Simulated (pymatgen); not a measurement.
# X-ray powder lines of NiAgO₂

NiAgO₂ (space group P6₃/mmc, No. 194); a = 2.999 Å and c = 12.315 Å (computed by DFT). What is shown is a simulation from the crystal structure: Cu Kα radiation (1.5418 Å), from 0° to 110°, kinematic theory, the atoms at rest. Lines under 0.5 % of the strongest are left out.

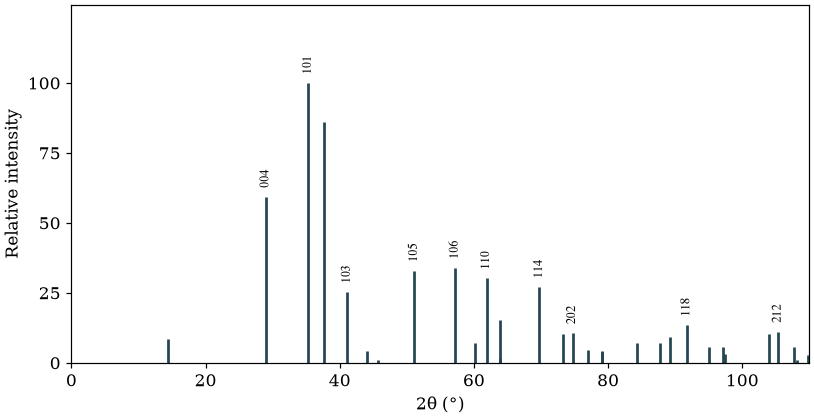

The highest line, (101), stands at 2θ = 35.32° (d = 2.541 Å). The next strongest, (102) at 37.58°, reaches 86 % of it. Beyond 66° no line exceeds 28 %; atomic scattering factors for X-rays fall with angle. (101) gathers 12 equivalent planes, which helps it to its height in a powder. The lines (002), (004), (006) and (008) are orders of reflection by the same planes, stacked along the long c axis.

The nine strongest lines:

```
2θ (°)  d (Å)  hkl  planes  relative intensity
 29.00  3.079  004       2                  59
 35.32  2.541  101      12                 100
 37.58  2.393  102      12                  86
 41.12  2.195  103      12                  25
 51.11  1.787  105      12                  33
 57.20  1.610  106      12                  34
 61.87  1.500  110       6                  30
 63.91  1.457  107      12                  15
 69.76  1.348  114      12                  27
```

The run (pymatgen, X-ray powder pattern, NiAgO2) took 1.3 s on 1 thread of Arm Neoverse V2, shared host.
